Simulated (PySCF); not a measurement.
**H2NO (SMILES N[O]): UB2PLYP/STO-3G**

Aim: the energy change on altering one bond length of H2NO at UB2PLYP/STO-3G, from 2 runs. The job is set up through a Python script.

The calculation is run with PySCF 2.14.0.

12 further runs of the same task are left out: 3 that didn't finish, 9 set aside as unsound or not needed.

**1. The structure to begin with**

H2NO: 4 atoms, total charge 0, spin state doublet. As SMILES, `N[O]`. The shape is that of a GFN2-xTB optimisation.

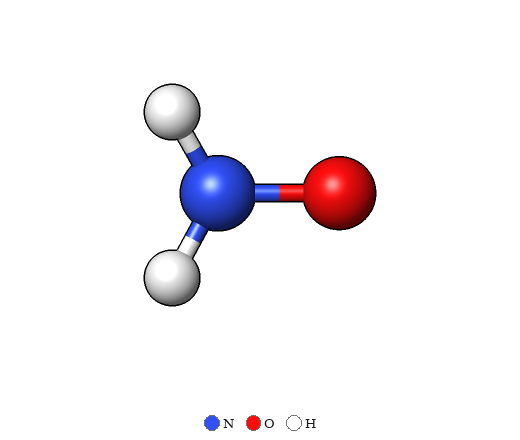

The structure, seen from a chosen angle (nitrogen blue, oxygen red, hydrogen white).

**2. A single-point energy at UB2PLYP/STO-3G**

calc.py

```python
# N[O]
from pyscf import gto, dft, mp

system = gto.Mole()
system.atom = [
    ('N', (-0.015110, 0.041110, -0.107550)),
    ('O', (0.804330, 0.357230, 0.819800)),
    ('H', (-0.968410, 0.390510, -0.050090)),
    ('H', (0.179190, -0.788850, -0.662160)),
]
system.verbose = 4
system.max_memory = 1860
system.charge = 0
system.spin = 1
system.basis = 'sto-3g'
system.build()

myscf = dft.UKS(system)
myscf.xc = '0.53*HF + 0.47*B88, 0.73*LYP'
myscf.conv_tol = 1e-10
myscf.grids.level = 5
myscf.kernel()
if not myscf.converged:
    myscf = myscf.newton().run(myscf.mo_coeff, myscf.mo_occ)

pt = mp.MP2(myscf, frozen=2).run()
e_final = myscf.e_tot + 0.27 * pt.e_corr
print('PT2 part  %.8f' % (0.27 * pt.e_corr))
print(f'total energy: {e_final:.8f} hartree')
```

Started as:

```bash
$ OMP_NUM_THREADS=1 python calc.py
```

Output:

```text
PySCF version 2.14.0

[INPUT] num. atoms = 4
[INPUT] num. electrons = 17
[INPUT] charge = 0
[INPUT] spin (= nelec alpha-beta = 2S) = 1
[INPUT] symmetry False subgroup None
[INPUT] Mole.unit = angstrom
[INPUT] Symbol           X                Y                Z      unit          X                Y                Z       unit  Magmom
[INPUT]  1 N     -0.015110000000   0.041110000000  -0.107550000000 AA   -0.028553761742   0.077686640981  -0.203240044697 Bohr   0.0
[INPUT]  2 O      0.804330000000   0.357230000000   0.819800000000 AA    1.519963413771   0.675066863478   1.549197476918 Bohr   0.0
[INPUT]  3 H     -0.968410000000   0.390510000000  -0.050090000000 AA   -1.830029676290   0.737956948904  -0.094656381579 Bohr   0.0
[INPUT]  4 H      0.179190000000  -0.788850000000  -0.662160000000 AA    0.338620024261  -1.490710453363  -1.251301050642 Bohr   0.0

nuclear repulsion = 35.0747341277942
number of shells = 8
number of NR pGTOs = 36
number of NR cGTOs = 12
basis = sto-3g
ecp = {}

******** <class 'pyscf.dft.uks.UKS'> ********
method = UKS
initial guess = minao
damping factor = 0
level_shift factor = 0
DIIS = <class 'pyscf.scf.diis.CDIIS'>
diis_start_cycle = 1
diis_space = 8
diis_damp = 0
SCF conv_tol = 1e-10
SCF conv_tol_grad = None
SCF max_cycles = 50
direct_scf = True
direct_scf_tol = 1e-13
number electrons alpha = 9  beta = 8
XC library pyscf.dft.libxc version 7.0.0
    S. Lehtola, C. Steigemann, M. J.T. Oliveira, and M. A.L. Marques.,  SoftwareX 7, 1–5 (2018)
XC functionals = 0.53*HF + 0.47*B88, 0.73*LYP
    A. D. Becke.,  Phys. Rev. A 38, 3098 (1988)
    C. Lee, W. Yang, and R. G. Parr.,  Phys. Rev. B 37, 785 (1988)
    B. Miehlich, A. Savin, H. Stoll, and H. Preuss.,  Chem. Phys. Lett. 157, 200 (1989)
radial grids:
    Treutler-Ahlrichs [JCP 102, 346 (1995); DOI:10.1063/1.469408] (M4) radial grids

becke partition: Becke, JCP 88, 2547 (1988); DOI:10.1063/1.454033
pruning grids: <function nwchem_prune>
grids dens level: 5
symmetrized grids: False
atomic radii adjust function: <function treutler_atomic_radii_adjust>
small_rho_cutoff = 0
Set gradient conv threshold to 1e-05
tot grids = 132176
init E= -129.271327449965
[... the frontier-level lines of each cycle are left out ...]

cycle= 1 E= -128.954689574509  delta_E= 0.317  |g|= 0.384  |ddm|= 1.87
cycle= 2 E= -129.007863560051  delta_E= -0.0532  |g|= 0.365  |ddm|= 1.01
cycle= 3 E= -129.084229253996  delta_E= -0.0764  |g|= 0.0427  |ddm|= 0.453
cycle= 4 E= -129.087140285398  delta_E= -0.00291  |g|= 0.0207  |ddm|= 0.106
cycle= 5 E= -129.087932931383  delta_E= -0.000793  |g|= 0.00424  |ddm|= 0.0682
cycle= 6 E= -129.08797614916  delta_E= -4.32e-05  |g|= 0.000749  |ddm|= 0.0189
cycle= 7 E= -129.087977083149  delta_E= -9.34e-07  |g|= 0.000201  |ddm|= 0.0025
cycle= 8 E= -129.08797716069  delta_E= -7.75e-08  |g|= 4.85e-05  |ddm|= 0.000822
cycle= 9 E= -129.087977163045  delta_E= -2.35e-09  |g|= 7.98e-06  |ddm|= 0.000134
cycle= 10 E= -129.08797716315  delta_E= -1.04e-10  |g|= 2.47e-06  |ddm|= 3.39e-05
cycle= 11 E= -129.087977163158  delta_E= -7.9e-12  |g|= 4.37e-07  |ddm|= 9.23e-06
Extra cycle  E= -129.087977163158  delta_E= -1.42e-13  |g|= 2.23e-07  |ddm|= 9.62e-07
converged SCF energy = -129.087977163158  <S^2> = 0.75112034  2S+1 = 2.00112

******** <class 'pyscf.mp.ump2.UMP2'> ********
nocc = (np.int64(7), np.int64(6)), nmo = (10, 10)
frozen orbitals 2
E(UMP2) = -129.178224184405  E_corr = -0.0902470212470033
E(SCS-UMP2) = -129.181741749038  E_corr = -0.0937645858799716
E_corr(same-spin) = -0.0167675072497296
E_corr(oppo-spin) = -0.0734795139972737
PT2 part  -0.02436670
total energy: -129.11234386 hartree
```

It took 3 s on 1 thread of Arm Neoverse V1, shared host; peak memory 0.18 GiB.

**3. The distorted shape, same level**

run.py

```python
from pyscf import gto, dft, mp

molecule = gto.M(
    atom=[
    ('N', (-0.364841, 1.534999, 0.890722)),
    ('O', (0.454599, 1.851119, 1.818072)),
    ('H', (-1.318141, 1.884399, 0.948182)),
    ('H', (0.179190, -0.788850, -0.662160)),
],
    spin=1,
    max_memory=1860,
    verbose=3,
    basis='sto-3g',
)

myscf = dft.UKS(molecule, xc='0.53*HF + 0.47*B88, 0.73*LYP')
myscf.conv_tol = 1e-10
myscf.grids.level = 5
myscf.kernel()
if not myscf.converged:
    myscf = myscf.newton().run(myscf.mo_coeff, myscf.mo_occ)

pt = mp.MP2(myscf, frozen=2).run()
etot = myscf.e_tot + 0.27 * pt.e_corr
print('PT2 part  %.8f' % (0.27 * pt.e_corr))
print('E(%s) = %.9f' % ('B2PLYP', etot))
```

Started as:

```bash
$ OMP_NUM_THREADS=1 python run.py
```

Output:

```text
converged SCF energy = -128.939925639085  <S^2> = 0.75008052  2S+1 = 2.0000805
E(UMP2) = -129.123294824436  E_corr = -0.183369185351001
E(SCS-UMP2) = -129.129781451839  E_corr = -0.189855812753374
PT2 part  -0.04950968
E(B2PLYP) = -128.989435319
```

Wall time 4.2 s (1 thread of Arm Neoverse V1, shared host); peak memory 0.18 GiB.

**4. What came out**

At UB2PLYP/STO-3G, 2 core orbitals frozen:

| quantity | value |
| --- | --- |
| first shape: total energy | -129.11234 Eh |
| first shape: dipole moment (SCF part) | 2.01 D |
| first shape: HOMO energy (SCF part's orbitals) (highest over α and β) | -5.05 eV |
| first shape: LUMO energy (SCF part's orbitals) (lowest over α and β) | 5.58 eV |
| first shape: ⟨S²⟩ | 0.751 |
| distorted shape: total energy | -128.98944 Eh |
| distorted shape: dipole moment (SCF part) | 1.60 D |
| distorted shape: HOMO energy (SCF part's orbitals) (highest over α and β) | -5.80 eV |
| distorted shape: LUMO energy (SCF part's orbitals) (lowest over α and β) | 2.11 eV |
| distorted shape: ⟨S²⟩ | 0.750 |
| energy change with the N1–H4 bond stretched from 1.017 to 2.847 Å | 3.345 eV |

With the N1–H4 bond stretched from 1.017 to 2.847 Å the energy rises by 3.34 eV (77 kcal/mol). The first shape isn't relaxed at this level, so the change isn't measured from a minimum. The minimal basis adds a large error of its own. Mulliken charges (distorted shape) run from -0.12 on N1 to +0.17 on H3.
